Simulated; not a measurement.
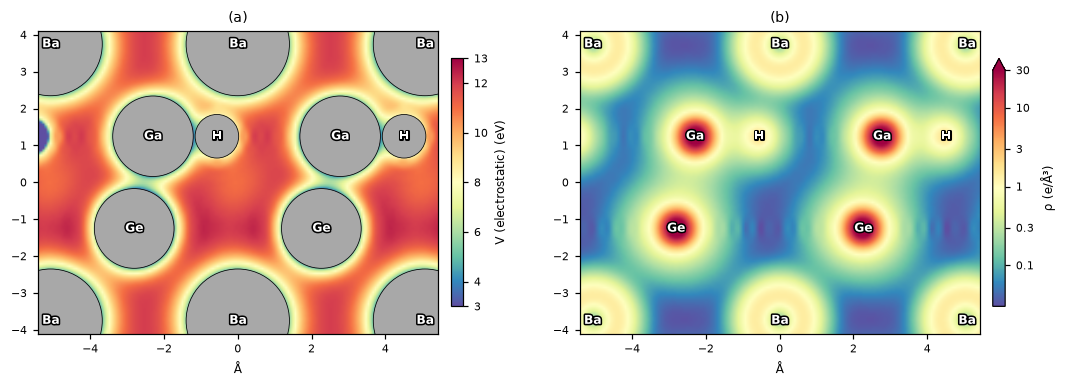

*BaGaGeH. (a) electrostatic potential (local pseudopotential plus Hartree) felt by an electron; (b) valence pseudo-density on the (110) plane of the conventional cell. Grey discs cover the atomic cores in the potential map.*

Space group P3m1; changed on purpose from its base cell (in-plane strain +0.005, out-of-plane length and atoms relaxed by PAW).

The calculation used DFT, PBEsol, PAW with the program's default frozen-core files, scalar-relativistic; relaxation of cell and atoms.

Core electrons are frozen (PAW), and the valence fields are smoothed inside the atomic spheres.

**What do the fields say about this system?**

- Atoms in the plane: Ba, Ga, Ge and H.
- Ga–H (1.73 Å): ρ at the midpoint is about 0.63 e/Å³.
- Ga–Ge (2.55 Å): the density is about 0.38 e/Å³ at the midpoint.
- Ba–H (2.56 Å): ρ is about 0.29 e/Å³ halfway.
- Ba–Ge (3.37 Å): the density is about 0.12 e/Å³ at the midpoint.
- Ba–Ge (3.76 Å): the density is about 0.08 e/Å³ at the midpoint.
- Between the atoms the lowest density in this plane is 0.03 e/Å³.
- Outside the cores the potential energy rises away from the atoms and is highest about 1.9 Å from the nearest atoms; its zero is arbitrary.

Run time: the PBEsol relaxation behind this (4 atoms in its input) took 75 s (wall time) on one thread of Intel Xeon Platinum 8375C (Ice Lake), with a peak memory of 0.48 GiB. Command: `dft run input.yaml --threads 1 --pin off --max-ram 3072MiB --backend cpu --events-out ev --progress --plain --runs-dir out`. The host was shared, and the program was a development build.
